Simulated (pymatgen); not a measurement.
# X-ray and neutron powder patterns of LiNiPO₄

LiNiPO₄, orthorhombic, space group Imma (No. 74), a = 5.560 Å, b = 5.790 Å and c = 7.930 Å (computed by DFT). Both patterns were computed from this one structure by kinematic theory, for X-rays of 0.7293 Å and neutrons of 1.622 Å (nuclear scattering alone). The axis Q = 4π sin θ/λ doesn’t depend on the wavelength, so lines of the same planes stand at the same place.

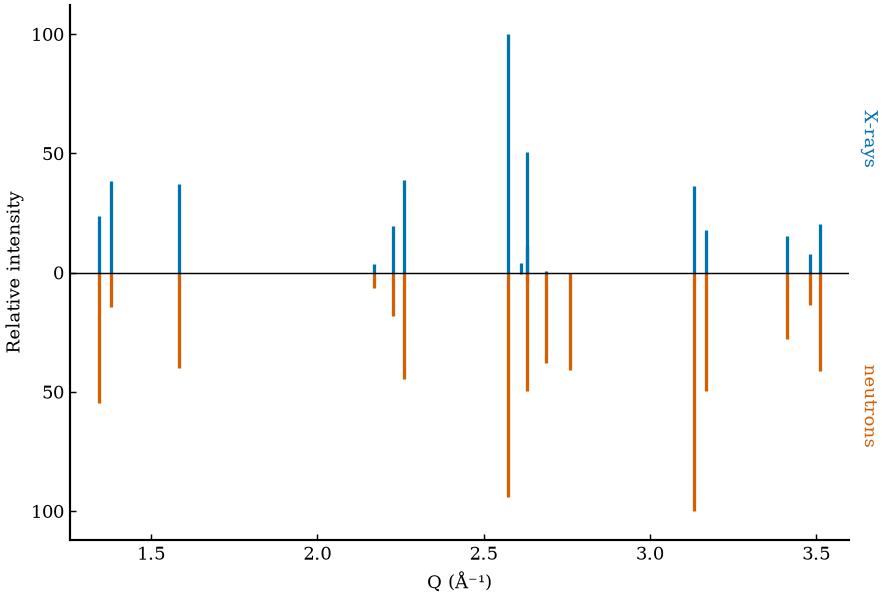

In the range that both cover, (121) (d = 2.443 Å) is the strongest line with X-rays and (220) (d = 2.005 Å) with neutrons. (220) goes from 36 % with X-rays to 100 % with neutrons. X-rays scatter from electrons, so Ni with 28 of them outweighs Li with 3, and the atoms' scattering falls off towards high Q. Neutrons scatter from nuclei, without such a fall-off, and with scattering lengths that have nothing to do with the number of electrons: 10.3 fm for Ni, 5.1 fm for P, 5.8 fm for O and −1.9 fm for Li. The negative sign of Li means a phase opposite to that of the other nuclei. Both patterns are scaled to their strongest line in the range shown; lines under about 0.5 % are missing. The structure is taken as given: this run doesn't tell whether it is the form that the compound takes at room conditions.

Measured cost of the runs behind these results (pymatgen, LiNiPO4), all on 1 thread of Arm Neoverse N1, shared host:

| run | wall time |
| --- | --- |
| X-ray powder pattern | 3.7 s |
| neutron powder pattern | 2.9 s |
